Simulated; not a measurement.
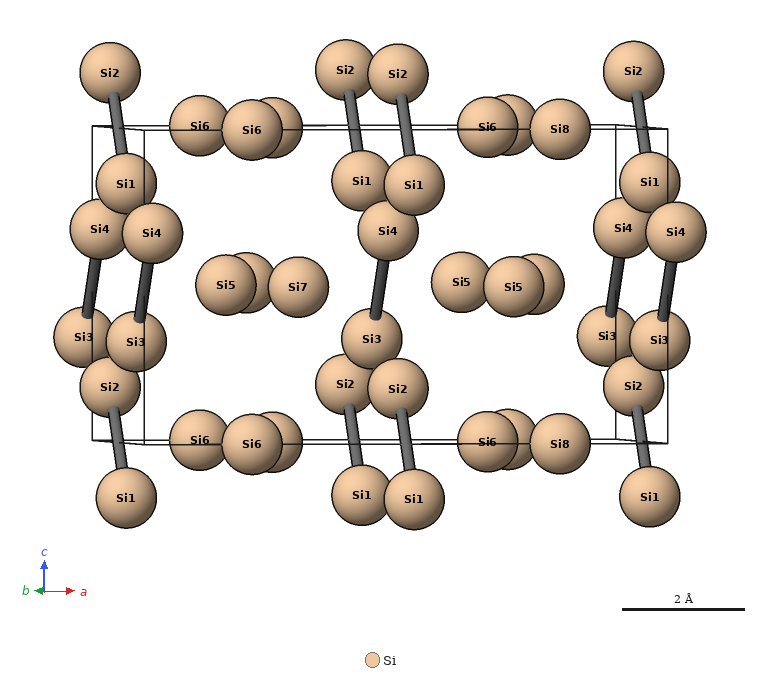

Fig. 1: The structure (ball-and-stick view of the cell 2 times as large as that of the calculation, set on its symmetry axes, seen at an oblique angle; atoms are numbered from 1 in the order of the input). An atom can appear more than once, as a periodic image.

Run report: Si, single-point calculation

- system: Si (Cmce, 8 atoms in the cell)
- method: DFT r2SCAN, scalar-relativistic, plane waves, PAW, no spin polarisation

The structure derives from a Materials Project entry. Figures and captions count atoms from 1; the log counts them from 0 in places.

The input:
```yaml
crystal:
  lattice:
    - [4.375222, -2.577344, 0.0]
    - [4.375222, 2.577344, 0.0]
    - [0.0, 0.0, 5.183067]
  atoms:
    - { symbol: Si, position: [0.65562, 0.34438, 0.82587] }
    - { symbol: Si, position: [0.34438, 0.65562, 0.17413] }
    - { symbol: Si, position: [0.84438, 0.15562, 0.32587] }
    - { symbol: Si, position: [0.15562, 0.84438, 0.67413] }
    - { symbol: Si, position: [0.705715, 0.705715, 0.5] }
    - { symbol: Si, position: [0.205715, 0.205715, 0.0] }
    - { symbol: Si, position: [0.294285, 0.294285, 0.5] }
    - { symbol: Si, position: [0.794285, 0.794285, 0.0] }
basis:
  ecutwfc: 500
kpoints:
  mp_grid: { grid: [4, 4, 4] }
hamiltonian:
  xc: r2scan
scf:
  occupations: { method: gaussian, width: 0.1 }
output:
  forces: true
  stress: true
  eigenvalues: true
```

Machine: 2 threads of Intel Xeon (Granite Rapids), 32 GiB of memory available, shared host.

Launched with:
```bash
dft run input.yaml --threads 2 --pin off --max-ram 5120MiB --backend cpu --events-out ev --progress --plain --runs-dir out
```

The program's output:
```
Engine: dft, x86_64-unknown-linux-gnu
Pseudopotentials: kind: paw
Pseudopotential: Si, paw, valence charge 4, recommended cutoff 500 eV (meta_gga), Si.paw
Functional definition: r2SCAN
  parameter k0 = 0.174
  parameter k1 = 0.065
  parameter a1 = 4.9479
  exchange = r2scan_x(k0 = k0, k1 = k1, a1 = a1)
  correlation = r2scan_c
Crystal: 8 atoms, lattice volume = 116.893 Å³
Basis set: ecut = 500 eV, 2981 PW (Γ), exchange–correlation on 160×160×160 points (64 copies of the dense FFT grid, shifted against one another)
Bands: 24, of which v1, the nominal top of the filled ones, is band 16 counted from 1 (15 counted from 0)
Symmetry: 8 space group operations
Space group: Cmce (ITA 64), of the structure as read, at distance tolerance 4.9e-5 Å
k-points: 21 of 64
Non-local potential: Si, projectors of the file, l = 0: 2, l = 1: 2, l = 2: 2
PAW form: soft (Blöchl's): semilocal exchange-correlation on the pseudo side does not see the compensation charge
PAW frozen core: Si, regenerated for the run's functional (the file was generated under x = pbe(κ = 0.804, μ = 0.2195149727645171), c = pbe(β = 0.06672455060314922))
PAW one-centre angular grid: Si, 302 points (default); XC on 160 Gauss nodes
Initial density: superposition of atomic densities (neutral atoms: chi_scale 0, normalization atom), corrected by the library's trained network
Initial wavefunctions: pseudopotential atomic-orbital guess
Functional: x = r2scan, c = r2scan; τ floored in thin density (d = 2e-4 eV/Å³)
SCF iter   1: F=—  HF=-5107.488356 eV  |F-HF|=—  |Δ(HF+E_count)|=         —  Δρ=6.22e-3  dr2=3.89e-2  dr2_τ=3.57e-2  ethr=1.77e-3  ⟨swp⟩=6.7  Hψ=2895  notcnv=0
preconditioner: auto → Kerker (q_TF=auto, 2.198 Å⁻¹)  [metal: Δε(μ)=0.052 eV  Ē_g=8.540 eV  σ=0.100 eV  W_gap=0.29  n_scr=20 (ndim 8)  ℏωp=19.4 eV  f_vac=0.000  D(μ)=3.27/eV (n_scr^D=20)]
SCF iter   2: F=—  HF=-5107.635726 eV  |F-HF|=—  |Δ(HF+E_count)|=   1.47e-1  Δρ=4.54e-3  dr2=2.04e-2  dr2_τ=3.61e-5  ethr=1.22e-4  ⟨swp⟩=2.0  Hψ=1134  notcnv=0  defer=42
SCF iter   3: F=—  HF=-5107.642426 eV  |F-HF|=—  |Δ(HF+E_count)|=   6.70e-3  Δρ=3.11e-4  dr2=1.07e-4  dr2_τ=1.99e-5  ethr=6.37e-5  ⟨swp⟩=2.0  Hψ=812  notcnv=0  defer=42
SCF iter   4: F=—  HF=-5107.642719 eV  |F-HF|=—  |Δ(HF+E_count)|=   2.93e-4  Δρ=1.72e-4  dr2=2.59e-5  dr2_τ=2.13e-7  ethr=3.35e-7  ⟨swp⟩=2.0  Hψ=810  notcnv=0  defer=42
SCF iter   5: F=—  HF=-5107.642753 eV  |F-HF|=—  |Δ(HF+E_count)|=   3.42e-5  Δρ=4.11e-5  dr2=2.02e-6  dr2_τ=2.07e-8  ethr=8.09e-8  ⟨swp⟩=2.0  Hψ=804  notcnv=0  defer=42
SCF iter   6: F=—  HF=-5107.642757 eV  |F-HF|=—  |Δ(HF+E_count)|=   3.24e-6  Δρ=1.60e-5  dr2=2.95e-7  dr2_τ=3.26e-9  ethr=6.31e-9  ⟨swp⟩=2.0  Hψ=803  notcnv=0  defer=42
SCF iter   7: F=-5107.642757 eV  HF=-5107.642757 eV  |F-HF|=4.61e-8  |Δ(HF+E_count)|=   6.66e-7  Δρ=4.64e-6  dr2=2.01e-8  dr2_τ=3.03e-10  ethr=3.13e-10  ⟨swp⟩=9.4  Hψ=2392  notcnv=0
SCF 1 converged in 7 iterations: F = -5107.642757 eV  dr2 = 2.01e-8
  greatest PAW one-centre occupation: 0.671 electrons in one spin orbital (limit 2), on the Si atom at site 7 (counted from 0), in its partial waves of l = 0
SCF converged after 7 iterations
Free energy (F): -5107.642757 eV
Harris-Foulkes:  -5107.642757 eV  (|F-HF|=4.61e-8)
Internal energy: -5107.624898 eV  (E = F + TS)
E sigma→0 (E₀):  -5107.633828 eV
Entropy (-TS):   -0.017859 eV (-2.232 meV/atom)
Fermi energy:    10.382908 eV
--- Per-component energies (eV) ---
  E_band       = 144.602483
  E_kinetic    = 330.028527
  E_local      = 14.090367  (includes V_loc(G=0)·N_el)
  E_nonlocal   = 194.040176
  E_hartree    = 6.661236
  E_xc         = -416.813279
  E_vxc        = -408.295588  (∫ρ·V_xc dr)
  E_paw        = -4152.042549  (= ΣΔE_a)
  E_vpaw       = -16.180283  (= ΣTr[D̂ρ^β])
  E_aug_tail   = 0.000038  (compensation charges beyond the density's cutoff)
  E_vtau       = 17.597392  (kinetic-family band-sum trace: ∫τ·v_τ [+ j·A + Jᵃ·Aᵃ] dr)
  E_ewald      = -1082.977951
  E_core_change = -0.611464  (= ΣΔE_core)
  E_smearing   = -0.017859  (= −TS)
  E_closure    = 0.000000  (closes the sum)
  Σ components = -5107.642757   (vs F -5107.642757, Δ=0.00e0)
--- Forces (eV/Å), atoms counted from 1 ---
  atom   1  Si     0.00000000     0.08098477     0.05480424
  atom   2  Si    -0.00000000    -0.08098477    -0.05480424
  atom   3  Si     0.00000000    -0.08098477     0.05480424
  atom   4  Si     0.00000000     0.08098477    -0.05480424
  atom   5  Si    -0.14121758     0.00000000    -0.00000000
  atom   6  Si    -0.14121758     0.00000000     0.00000000
  atom   7  Si     0.14121758     0.00000000     0.00000000
  atom   8  Si     0.14121758     0.00000000     0.00000000
  max |Σ_I F_I| component: 6.94e-18 eV/Å
--- Stress (GPa, compression-positive) ---
        1.110613       0.000000       0.000000
        0.000000      -2.744052       0.000000
        0.000000       0.000000      -2.944790
  P = ⅓ Tr σ = -1.5261 GPa (-15.261 kbar)
--- Band table (eV; the first three rows and the last of 21) ---
  k-point 0: bands = ["-4.6585", "0.7173", "1.2611", "2.3621", "2.8270", "2.9167", "3.1965", "3.3385", "4.0008", "7.7288", "7.7735", "7.9168", "8.0270", "8.0497", "8.0872", "8.5070", "8.8922", "8.9243", "9.2030", "9.2118", "11.4187", "16.5690", "16.7397", "17.3774"]
  k-point 1: bands = ["-4.3013", "-1.4713", "2.6936", "3.1596", "3.2630", "3.5244", "3.6546", "4.0816", "4.3025", "5.4654", "6.0188", "6.1102", "6.3373", "6.4315", "6.8622", "10.3004", "11.4114", "11.4420", "11.6995", "11.7971", "12.7613", "13.1786", "17.3606", "17.4367"]
  k-point 2: bands = ["-3.2339", "-3.2339", "3.6505", "3.6505", "4.0163", "4.0163", "4.2985", "4.2985", "4.6789", "4.6789", "4.8798", "4.8798", "5.4388", "5.4388", "7.7884", "7.7884", "14.3037", "14.3037", "14.4077", "14.4077", "14.8328", "14.8328", "15.4710", "15.4710"]
  k-point 20: bands = ["-1.6168", "-1.6168", "-0.8208", "-0.8208", "1.9984", "1.9984", "2.8890", "2.8890", "8.9538", "8.9538", "9.3793", "9.3793", "9.7799", "9.7799", "9.8193", "9.8193", "10.4319", "10.4319", "11.3588", "11.3588", "13.1470", "13.1470", "13.6111", "13.6111"]
```

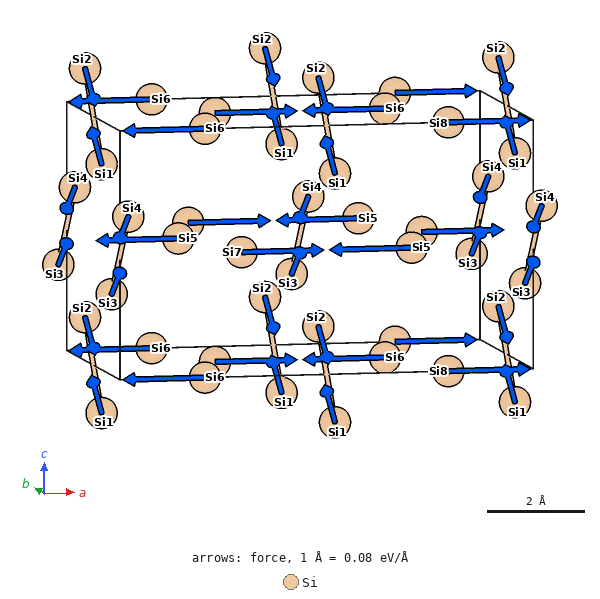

Fig. 2: Forces on the atoms as blue arrows (ball-and-stick view of the cell 2 times as large as that of the calculation, set on its symmetry axes, seen slightly off an axis; atoms are numbered from 1 in the order of the input). The largest act on Si5, Si6, Si7, Si8 (0.14 eV/Å); Si1, Si2, Si3, Si4 (0.10 eV/Å). The geometry is not a stationary point of this energy.

Results in brief:

| quantity | value |
| --- | --- |
| outcome | converged |
| space group (tolerance 0.01 Å) | Cmce (64) |
| electrons treated | 32 |
| free energy | −5107.6428 eV |
| Fermi energy | 10.383 eV |
| gap on the k-point mesh | none (metallic) |
| pressure | −1.53 GPa |
| largest force (length of the vector) | 0.141 eV/Å |
| wall time | 2.8 s (CPU time 5.3 s) |
| peak memory | 0.72 GiB |
